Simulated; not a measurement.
# SiO₂: Seebeck coefficient of electrons by PBEsol and r²SCAN

SiO₂ (space group Ama2, No. 40), a = 8.332 Å, b = 8.832 Å and c = 5.007 Å. The same cell, computed in the unnamed code with PBEsol and r²SCAN; rigid bands, constant relaxation time.

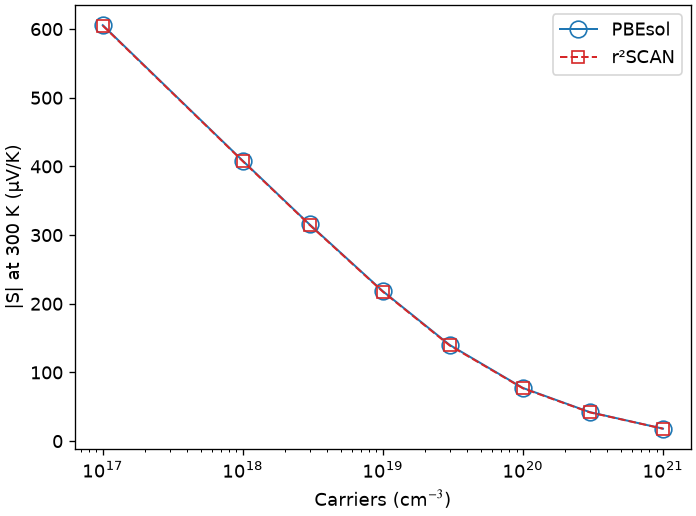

```
functional  gap (eV)  |S| at 10²⁰ cm⁻³ (µV/K)
    PBEsol      5.70                       77
    r²SCAN      6.34                       77
```

The gap ranges from 5.70 to 6.34 eV, but |S| of electrons at 10²⁰ cm⁻³ differs by less than 1 µV/K: with one kind of carrier S depends on the shape of its own band edge, not on the gap. A crystal with so wide a gap can hardly be doped like this; the curves show what its bands alone would give. This is not the usual form of SiO₂, which has the space group P3₁21.

Wall times in the study that this comes from, which may hold more runs than are used here (unnamed code, SiO2, 12 atoms, cutoff 600 eV), all on 8 threads of Arm Neoverse V2, shared host:

| run | level | k-mesh | dense mesh | runs | wall time |
| --- | --- | --- | --- | --- | --- |
| SCF | PBEsol | 2×4×4 | – | 1 | 2.2 s |
| cell relaxation | PBEsol | 4×6×6 | – | 2 | 28 to 46 s each |
| SCF, dense-mesh levels and bands, from a saved state | PBEsol | 4×6×6 | 6×10×10 | 1 | 43 s |
| SCF and states at listed k-points, from a saved state | PBEsol | 4×6×6 | – | 1 | 31 s |
| SCF | r2SCAN | 4×6×6 | – | 1 | 14 s |
| SCF, dense-mesh levels and bands, from a saved state | r2SCAN | 4×6×6 | 6×10×10 | 1 | 56 s |
| SCF and states at listed k-points, from a saved state | r2SCAN | 4×6×6 | – | 1 | 42 s |

Each time is that of one step. Some steps read the files of earlier runs, which need not all be listed here.
